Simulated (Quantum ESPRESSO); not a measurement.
# ScF3 (Pm-3m): a volume series of phonon spectra, part 5 of 8

Aim: how the vibrations of ScF3 shift with volume, and the expansion that follows.

Measurements to reproduce:
- volume expansion coefficient -24 1e-6/K near room temperature (given in “Descriptors for thermal expansion in solids”, 2017, arXiv:1701.03966)

Quantum ESPRESSO 7.5; DFT LDA, scalar-relativistic, plane waves, GBRV ultrasoft pseudopotentials.

So far. Step 4 (Ground state at this cell): On a basis chosen for the relaxed cell the pressure is -0.014 GPa, small enough for phonons. Step 5 (Born charges and dielectric tensor): The Born charges sum to zero within 0.0017 e; the rest is removed before use. Acoustic frequencies in this log differ from zero by the error of the sum rule, which ph.x does not impose.

**6. Forces on a displaced cell**

System of this step: ScF3. Symmetry: P4mm, No. 99, tetragonal system. The conventional cell has a = 7.946 Å, b = 7.946 Å, c = 7.946 Å, α = 90.00°, β = 90.00°, γ = 90.00°. Sc has 6 F at 1.97 to 2.01 Å nearest. Nearest to Sc lie 6 F at 1.99 Å. Sc has 6 F at 1.99 Å nearest. Sc has 6 F at 1.99 Å nearest. Farther neighbours and most contacts between anions are not listed.

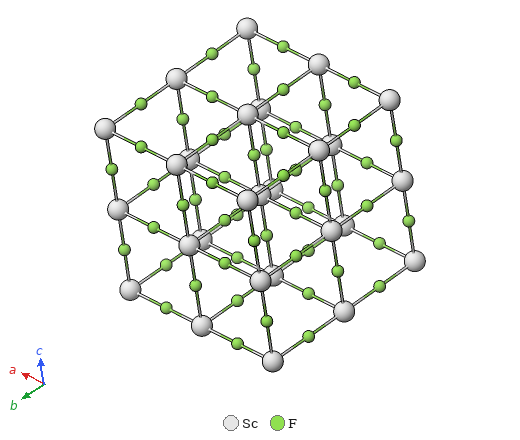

The cell of this step (scandium white, fluorine green). Some periodic images of atoms are drawn too.

Contents of disp-00001.in:

```
&control
   calculation = 'scf'
   prefix = 'x'
   outdir = './tmp'
   pseudo_dir = './pseudo'
   tprnfor = .true.
   disk_io = 'none'
/
&system
   ibrav = 0
   nat = 32
   ntyp = 2
   ecutwfc = 45.0
   ecutrho = 270.0
   occupations = 'fixed'
   nbnd = 130
/
&electrons
   conv_thr = 1.0d-11
   mixing_beta = 0.7
   electron_maxstep = 100
/
ATOMIC_SPECIES
 Sc     44.9559  Sc.upf
 F      18.9984  F.upf
CELL_PARAMETERS angstrom
     7.945721372    0.000000000    0.000000000
     0.000000000    7.945721372    0.000000000
     0.000000000    0.000000000    7.945721372
ATOMIC_POSITIONS crystal
 Sc     0.002517078   0.000000000   0.000000000
 Sc     0.500000000   0.000000000   0.000000000
 Sc     0.000000000   0.500000000   0.000000000
 Sc     0.500000000   0.500000000   0.000000000
 Sc     0.000000000   0.000000000   0.500000000
 Sc     0.500000000   0.000000000   0.500000000
 Sc     0.000000000   0.500000000   0.500000000
 Sc     0.500000000   0.500000000   0.500000000
 F      0.250000000   0.000000000   0.000000000
 F      0.750000000   0.000000000   0.000000000
 F      0.250000000   0.500000000   0.000000000
 F      0.750000000   0.500000000   0.000000000
 F      0.250000000   0.000000000   0.500000000
 F      0.750000000   0.000000000   0.500000000
 F      0.250000000   0.500000000   0.500000000
 F      0.750000000   0.500000000   0.500000000
 F      0.000000000   0.250000000   0.000000000
 F      0.500000000   0.250000000   0.000000000
 F      0.000000000   0.750000000   0.000000000
 F      0.500000000   0.750000000   0.000000000
 F      0.000000000   0.250000000   0.500000000
 F      0.500000000   0.250000000   0.500000000
 F      0.000000000   0.750000000   0.500000000
 F      0.500000000   0.750000000   0.500000000
 F      0.000000000   0.000000000   0.250000000
 F      0.500000000   0.000000000   0.250000000
 F      0.000000000   0.500000000   0.250000000
 F      0.500000000   0.500000000   0.250000000
 F      0.000000000   0.000000000   0.750000000
 F      0.500000000   0.000000000   0.750000000
 F      0.000000000   0.500000000   0.750000000
 F      0.500000000   0.500000000   0.750000000
K_POINTS automatic
 2 2 2 0 0 0
```

Command:

```console
> OMP_NUM_THREADS=1 mpirun -n 4 pw.x -nk 4 -in disp-00001.in > disp-00001.out
```

Log:

```text
[banner, memory and clock lines left out]
Program PWSCF v.7.5

     Message from routine setup:
     using ibrav=0 with symmetry is DISCOURAGED, use correct ibrav instead

     G-vector sticks info

     bravais-lattice index     =            0
     lattice parameter (alat)  =      15.0152  a.u.
     unit-cell volume          =    3385.2956 (a.u.)^3
     number of atoms/cell      =           32
     number of atomic types    =            2
     number of electrons       =       256.00
     number of Kohn-Sham states=          130
     kinetic-energy cutoff     =      45.0000  Ry
     charge density cutoff     =     270.0000  Ry
     scf convergence threshold =      1.0E-11
     mixing beta               =       0.7000
     number of iterations used =            8  plain     mixing
     Exchange-correlation=  SLA  PZ   NOGX NOGC
                           (   1   1   0   0   0   0   0)

     celldm(1)=  15.015237  celldm(2)=   0.000000  celldm(3)=   0.000000
     celldm(4)=   0.000000  celldm(5)=   0.000000  celldm(6)=   0.000000

     crystal axes: (cart. coord. in units of alat)
               a(1) = (   1.000000   0.000000   0.000000 )
               a(2) = (   0.000000   1.000000   0.000000 )
               a(3) = (   0.000000   0.000000   1.000000 )

     reciprocal axes: (cart. coord. in units 2 pi/alat)
               b(1) = (  1.000000  0.000000  0.000000 )
               b(2) = (  0.000000  1.000000  0.000000 )
               b(3) = (  0.000000  0.000000  1.000000 )

     PseudoPot. # 1 for Sc read from file:
     ./pseudo/Sc.upf
     Pseudo is Ultrasoft + core correction, Zval = 11.0
     Using radial grid of  849 points,  6 beta functions with:
                l(1) =   0
                l(2) =   0
                l(3) =   1
                l(4) =   1
                l(5) =   2
                l(6) =   2
     Q(r) pseudized with  6 coefficients,  rinner =    1.200   1.200   1.200
                                                       1.200   1.200

     PseudoPot. # 2 for F  read from file:
     ./pseudo/F.upf
     Pseudo is Ultrasoft, Zval =  7.0
     Using radial grid of  799 points,  4 beta functions with:
                l(1) =   0
                l(2) =   0
                l(3) =   1
                l(4) =   1
     Q(r) pseudized with  8 coefficients,  rinner =    0.950   0.950   0.950

     atomic species   valence    mass     pseudopotential
     Sc               11.00    44.95590     Sc( 1.00)
     F                 7.00    18.99840     F ( 1.00)

      8 Sym. Ops. (no inversion) found

   Cartesian axes

     site n.     atom                  positions (alat units)
         1        Sc     tau(   1) = (   0.0025171   0.0000000   0.0000000  )
         2        Sc     tau(   2) = (   0.5000000   0.0000000   0.0000000  )
         3        Sc     tau(   3) = (   0.0000000   0.5000000   0.0000000  )
         4        Sc     tau(   4) = (   0.5000000   0.5000000   0.0000000  )
         5        Sc     tau(   5) = (   0.0000000   0.0000000   0.5000000  )
         6        Sc     tau(   6) = (   0.5000000   0.0000000   0.5000000  )
         7        Sc     tau(   7) = (   0.0000000   0.5000000   0.5000000  )
         8        Sc     tau(   8) = (   0.5000000   0.5000000   0.5000000  )
         9        F      tau(   9) = (   0.2500000   0.0000000   0.0000000  )
        10        F      tau(  10) = (   0.7500000   0.0000000   0.0000000  )
        11        F      tau(  11) = (   0.2500000   0.5000000   0.0000000  )
        12        F      tau(  12) = (   0.7500000   0.5000000   0.0000000  )
        13        F      tau(  13) = (   0.2500000   0.0000000   0.5000000  )
        14        F      tau(  14) = (   0.7500000   0.0000000   0.5000000  )
        15        F      tau(  15) = (   0.2500000   0.5000000   0.5000000  )
        16        F      tau(  16) = (   0.7500000   0.5000000   0.5000000  )
        17        F      tau(  17) = (   0.0000000   0.2500000   0.0000000  )
        18        F      tau(  18) = (   0.5000000   0.2500000   0.0000000  )
        19        F      tau(  19) = (   0.0000000   0.7500000   0.0000000  )
        20        F      tau(  20) = (   0.5000000   0.7500000   0.0000000  )
        21        F      tau(  21) = (   0.0000000   0.2500000   0.5000000  )
        22        F      tau(  22) = (   0.5000000   0.2500000   0.5000000  )
        23        F      tau(  23) = (   0.0000000   0.7500000   0.5000000  )
        24        F      tau(  24) = (   0.5000000   0.7500000   0.5000000  )
        25        F      tau(  25) = (   0.0000000   0.0000000   0.2500000  )
        26        F      tau(  26) = (   0.5000000   0.0000000   0.2500000  )
        27        F      tau(  27) = (   0.0000000   0.5000000   0.2500000  )
        28        F      tau(  28) = (   0.5000000   0.5000000   0.2500000  )
        29        F      tau(  29) = (   0.0000000   0.0000000   0.7500000  )
        30        F      tau(  30) = (   0.5000000   0.0000000   0.7500000  )
        31        F      tau(  31) = (   0.0000000   0.5000000   0.7500000  )
        32        F      tau(  32) = (   0.5000000   0.5000000   0.7500000  )

     number of k points=     6
                       cart. coord. in units 2pi/alat
        k(    1) = (   0.0000000   0.0000000   0.0000000), wk =   0.2500000
        k(    2) = (   0.0000000   0.0000000  -0.5000000), wk =   0.5000000
        k(    3) = (   0.0000000  -0.5000000  -0.5000000), wk =   0.2500000
        k(    4) = (  -0.5000000  -0.5000000  -0.5000000), wk =   0.2500000
        k(    5) = (  -0.5000000   0.0000000   0.0000000), wk =   0.2500000
        k(    6) = (  -0.5000000   0.5000000   0.0000000), wk =   0.5000000

     Dense  grid:   253647 G-vectors     FFT dimensions: (  80,  80,  80)

     Smooth grid:   138025 G-vectors     FFT dimensions: (  72,  72,  72)

     Initial potential from superposition of free atoms

     starting charge     255.9836, renormalised to     256.0000
     Starting wfcs are  200 randomized atomic wfcs

     per-process dynamical memory:   308.7 Mb

     Self-consistent Calculation

     iteration #  1     ecut=    45.00 Ry     beta= 0.70
     Davidson diagonalization with overlap
     ethr =  1.00E-02,  avg # of iterations =  1.5

     total energy              =   -1923.07451230 Ry
     estimated scf accuracy    <       4.74905715 Ry

     iteration #  2     ecut=    45.00 Ry     beta= 0.70
     Davidson diagonalization with overlap
     ethr =  1.86E-03,  avg # of iterations =  4.8

     total energy              =   -1923.85119044 Ry
     estimated scf accuracy    <       7.25552061 Ry

     iteration #  3     ecut=    45.00 Ry     beta= 0.70
[...]
estimated scf accuracy    <       0.02054364 Ry

     iteration #  5     ecut=    45.00 Ry     beta= 0.70
     Davidson diagonalization with overlap
     ethr =  8.02E-06,  avg # of iterations =  3.5

     total energy              =   -1925.35500730 Ry
     estimated scf accuracy    <       0.00207764 Ry

     iteration #  6     ecut=    45.00 Ry     beta= 0.70
     Davidson diagonalization with overlap
     ethr =  8.12E-07,  avg # of iterations =  4.0

     total energy              =   -1925.35581560 Ry
     estimated scf accuracy    <       0.00018145 Ry

     iteration #  7     ecut=    45.00 Ry     beta= 0.70
     Davidson diagonalization with overlap
     ethr =  7.09E-08,  avg # of iterations =  4.0

     total energy              =   -1925.35584992 Ry
     estimated scf accuracy    <       0.00001598 Ry

     iteration #  8     ecut=    45.00 Ry     beta= 0.70
     Davidson diagonalization with overlap
     ethr =  6.24E-09,  avg # of iterations =  4.0

     total energy              =   -1925.35585469 Ry
     estimated scf accuracy    <       0.00000297 Ry

     iteration #  9     ecut=    45.00 Ry     beta= 0.70
     Davidson diagonalization with overlap
     ethr =  1.16E-09,  avg # of iterations =  4.0

     total energy              =   -1925.35585485 Ry
     estimated scf accuracy    <       0.00000043 Ry

     iteration # 10     ecut=    45.00 Ry     beta= 0.70
     Davidson diagonalization with overlap
     ethr =  1.69E-10,  avg # of iterations =  4.5

     total energy              =   -1925.35585502 Ry
     estimated scf accuracy    <       0.00000009 Ry

     iteration # 11     ecut=    45.00 Ry     beta= 0.70
     Davidson diagonalization with overlap
     ethr =  3.47E-11,  avg # of iterations =  3.3

     total energy              =   -1925.35585503 Ry
     estimated scf accuracy    <          5.4E-09 Ry

     iteration # 12     ecut=    45.00 Ry     beta= 0.70
     Davidson diagonalization with overlap
     ethr =  2.11E-12,  avg # of iterations =  5.2

     total energy              =   -1925.35585503 Ry
     estimated scf accuracy    <          3.6E-09 Ry

     iteration # 13     ecut=    45.00 Ry     beta= 0.70
     Davidson diagonalization with overlap
     ethr =  1.40E-12,  avg # of iterations =  2.2

     total energy              =   -1925.35585503 Ry
     estimated scf accuracy    <          8.8E-10 Ry

     iteration # 14     ecut=    45.00 Ry     beta= 0.70
     Davidson diagonalization with overlap
     ethr =  3.45E-13,  avg # of iterations =  4.0

     total energy              =   -1925.35585503 Ry
     estimated scf accuracy    <          1.9E-11 Ry

     iteration # 15     ecut=    45.00 Ry     beta= 0.70
     Davidson diagonalization with overlap
     ethr =  1.00E-13,  avg # of iterations =  1.2

     total energy              =   -1925.35585503 Ry
     estimated scf accuracy    <          1.0E-11 Ry

     iteration # 16     ecut=    45.00 Ry     beta= 0.70
     Davidson diagonalization with overlap
     ethr =  1.00E-13,  avg # of iterations =  1.0

     End of self-consistent calculation

          k = 0.0000 0.0000 0.0000 ( 17077 PWs)   bands (ev):

   -45.5806 -45.5745 -45.5744 -45.5744 -45.5683 -45.5683 -45.5682 -45.5622
   -25.0853 -25.0841 -25.0841 -25.0789 -25.0774 -25.0774 -25.0773 -25.0771
   -25.0771 -25.0712 -25.0705 -25.0705 -24.5773 -24.5768 -24.5768 -24.5722
   -24.5715 -24.5715 -24.5715 -24.5714 -24.5714 -24.5665 -24.5661 -24.5661
   -20.1373 -20.0359 -20.0345 -20.0344 -19.9353 -19.9338 -19.9338 -19.8542
   -19.8530 -19.8479 -19.8469 -19.8466 -18.9278 -18.9278 -18.9269 -18.9221
   -18.9221 -18.9220 -18.9220 -18.9220 -18.9195 -18.9165 -18.9165 -18.9131
    -3.5776  -3.5756  -3.5743  -3.5742  -3.5652  -3.5637  -3.5637  -3.5281
    -3.5264  -3.5261  -3.5193  -3.5182  -2.8771  -2.8771  -2.8758  -2.8179
    -2.8179  -2.8166  -2.1541  -2.1541  -2.1530  -1.9200  -1.9200  -1.9189
    -1.9189  -1.9189  -1.9170  -1.7345  -1.7345  -1.7278  -1.6728  -1.6728
    -1.6709  -1.6395  -1.6395  -1.6378  -1.6377  -1.6377  -1.6377  -1.6166
    -1.6166  -1.6133  -1.6133  -1.6133  -1.6133  -1.4160  -1.4160  -1.4160
    -1.4160  -1.4103  -1.4103  -1.1599  -1.1588  -1.1588  -1.0251  -1.0242
    -1.0242  -0.9679  -0.9678  -0.9678  -0.9673  -0.9668  -0.9668  -0.9493
    -0.9493  -0.9493  -0.4116  -0.4104  -0.4104  -0.4063  -0.4041  -0.4041
     5.9499   5.9502

          k = 0.0000 0.0000-0.5000 ( 17240 PWs)   bands (ev):

[...]
5.9719   5.9723

          k = 0.0000-0.5000-0.5000 ( 17292 PWs)   bands (ev):

[...]
6.4457   6.4459

          k =-0.5000-0.5000-0.5000 ( 17352 PWs)   bands (ev):

[...]
6.8282   6.8304

          k =-0.5000 0.0000 0.0000 ( 17240 PWs)   bands (ev):

[...]
5.9716   5.9723

          k =-0.5000 0.5000 0.0000 ( 17292 PWs)   bands (ev):

[...]
-2.7677  -2.7509  -2.7486  -2.7343  -2.7260  -2.7092  -2.7089  -2.6990
    -2.6950  -2.6869  -2.6845  -2.6276  -2.5456  -2.5290  -2.5266  -2.5152
    -2.4038  -2.3910  -2.3896  -2.3762  -2.1393  -2.0991  -2.0979  -2.0831
    -2.0675  -2.0499  -2.0487  -2.0237  -2.0151  -2.0135  -2.0132  -2.0061
    -1.3710  -1.3379  -1.3348  -1.3109  -1.3038  -1.3028  -1.2994  -1.2979
    -1.2654  -1.2652  -1.2630  -1.2626  -1.2050  -1.1890  -1.1870  -1.1643
    -0.8538  -0.8124  -0.8119  -0.7993  -0.7973  -0.7863  -0.7844  -0.7768
    -0.7637  -0.7622  -0.7498  -0.7414  -0.6364  -0.6238  -0.6219  -0.6040
     6.4428   6.4469

     highest occupied, lowest unoccupied level (ev):    -0.4041    5.9499

!    total energy              =   -1925.35585503 Ry
     estimated scf accuracy    <          1.5E-12 Ry

     The total energy is the sum of the following terms:
     one-electron contribution =   -1307.52720693 Ry
     hartree contribution      =     747.88635251 Ry
     xc contribution           =    -325.73323655 Ry
     ewald contribution        =   -1039.98176407 Ry

     convergence has been achieved in  16 iterations

     Forces acting on atoms (cartesian axes, Ry/au):

     atom    1 type  1   force =    -0.01532452    0.00000000    0.00000000
     atom    2 type  1   force =     0.00752707    0.00000000    0.00000000
     atom    3 type  1   force =    -0.00058911    0.00000000    0.00000000
     atom    4 type  1   force =     0.00052266    0.00000000    0.00000000
     atom    5 type  1   force =    -0.00058911    0.00000000    0.00000000
     atom    6 type  1   force =     0.00052266    0.00000000    0.00000000
     atom    7 type  1   force =    -0.00018379    0.00000000    0.00000000
     atom    8 type  1   force =     0.00017551    0.00000000    0.00000000
     atom    9 type  2   force =     0.00432246    0.00000000    0.00000000
     atom   10 type  2   force =     0.00344437    0.00000000    0.00000000
     atom   11 type  2   force =    -0.00000082    0.00000000    0.00000000
     atom   12 type  2   force =    -0.00001567    0.00000000    0.00000000
     atom   13 type  2   force =    -0.00000082    0.00000000    0.00000000
     atom   14 type  2   force =    -0.00001567    0.00000000    0.00000000
     atom   15 type  2   force =     0.00000207    0.00000000    0.00000000
     atom   16 type  2   force =    -0.00000436    0.00000000    0.00000000
[...]
atom   25 type  2   force =     0.00060556    0.00000000   -0.00003600
     atom   26 type  2   force =    -0.00056274    0.00000000   -0.00000523
     atom   27 type  2   force =     0.00007824    0.00000000    0.00000269
     atom   28 type  2   force =    -0.00006929    0.00000000   -0.00000129
     atom   29 type  2   force =     0.00060556    0.00000000    0.00003600
     atom   30 type  2   force =    -0.00056274    0.00000000    0.00000523
     atom   31 type  2   force =     0.00007824    0.00000000   -0.00000269
     atom   32 type  2   force =    -0.00006929    0.00000000    0.00000129

     Total force =     0.018059     Total SCF correction =     0.000003
     Message from routine punch:
     Nothing written, as per user request (disk_io='none')
```

Run time: 5.7 min. Hardware: 4 MPI ranks of Arm Neoverse V1, shared host; 23 min of CPU time.

This step gave:

```yaml
gap_on_the_k_mesh: 6.354 eV
```

Force (size) by element, in eV/Å:

```
element  atoms   mean  spread (r.m.s.)  least  largest
     Sc      8  0.082            0.132  0.005    0.394
      F     24  0.014            0.027  0.000    0.111
```

The atoms with the largest values:

```
atom       x, y, z (Å)          force (eV/Å)
 Sc1  0.02, 0.00, 0.00  -0.394, 0.000, 0.000
 Sc2  3.97, 0.00, 0.00   0.194, 0.000, 0.000
  F9  1.99, 0.00, 0.00   0.111, 0.000, 0.000
 F10  5.96, 0.00, 0.00   0.089, 0.000, 0.000
 F25  0.00, 0.00, 1.99  0.016, 0.000, -0.001
 F29  0.00, 0.00, 5.96   0.016, 0.000, 0.001
 F19  0.00, 5.96, 0.00   0.016, 0.001, 0.000
 F17  0.00, 1.99, 0.00  0.016, -0.001, 0.000
```

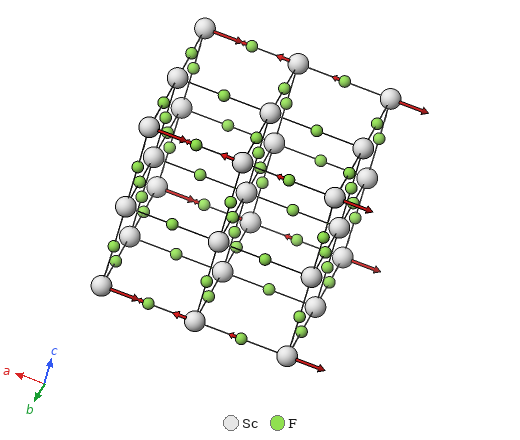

Force as arrows, the longest 0.394 eV/Å. Some periodic images of atoms are drawn too.

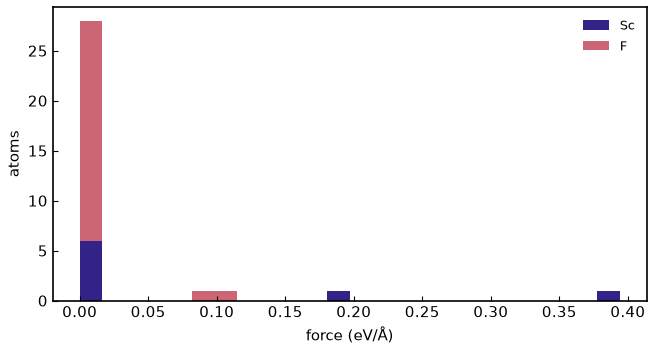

Force as a stacked histogram.

At this level the gap is 6.35 eV on the k-mesh of the self-consistent run, which can miss the band edges.

**7. Forces on a displaced cell**

One atom (for the harmonic constants) or a pair of atoms (for the cubic ones) is moved by a few hundredths of an ångström; the forces on all atoms give a column of force constants. The threshold is tight because the forces are small.

disp-00002.in, as its differences from disp-00001.in of step 6:

```diff
@@ -30,3 +30,3 @@
 ATOMIC_POSITIONS crystal
- Sc     0.002517078   0.000000000   0.000000000
+ Sc     0.000000000   0.000000000   0.000000000
  Sc     0.500000000   0.000000000   0.000000000
@@ -38,3 +38,3 @@
  Sc     0.500000000   0.500000000   0.500000000
- F      0.250000000   0.000000000   0.000000000
+ F      0.251779843   0.001779843   0.000000000
  F      0.750000000   0.000000000   0.000000000
```

Command:

```console
> OMP_NUM_THREADS=1 mpirun -n 4 pw.x -nk 4 -in disp-00002.in > disp-00002.out
```

Log:

```text
[banner, memory and clock lines left out]
Program PWSCF v.7.5

     Message from routine setup:
     using ibrav=0 with symmetry is DISCOURAGED, use correct ibrav instead

     G-vector sticks info

     bravais-lattice index     =            0
     lattice parameter (alat)  =      15.0152  a.u.
     unit-cell volume          =    3385.2956 (a.u.)^3
     number of atoms/cell      =           32
     number of atomic types    =            2
     number of electrons       =       256.00
[...]
atom    1 type  1   force =     0.00254231    0.00045480    0.00000000
     atom    2 type  1   force =     0.00293551    0.00039807    0.00000000
     atom    3 type  1   force =    -0.00000820   -0.00039184    0.00000000
[...]
atom   31 type  2   force =     0.00000102    0.00003236    0.00008210
     atom   32 type  2   force =     0.00000029    0.00003303   -0.00008359

     Total force =     0.011393     Total SCF correction =     0.000004
     Message from routine punch:
     Nothing written, as per user request (disk_io='none')
[key lines of the parts left out:]
!    total energy              =   -1925.35599676 Ry
convergence has been achieved in  16 iterations
```

The job ended after 5.9 min (4 MPI ranks).

[end of part 5 of 8]

[Logs are printed without paths, hosts, clocks, repeated set-up lines and the standing remarks that a program may print on its own settings, such as how far it seeks lower states.]

[Hosts, paths, dates, database ids (printed as entryN), source tags and the programs' standing remarks are cut or masked in the printed files.]

[A step with changed settings may run another functional than the one named; its input shows which.]

[Pressures of single members of a volume series are the stress at the run's cutoff; with an incomplete basis they can lie off −dE/dV of the same runs, and they are not shown converged.]
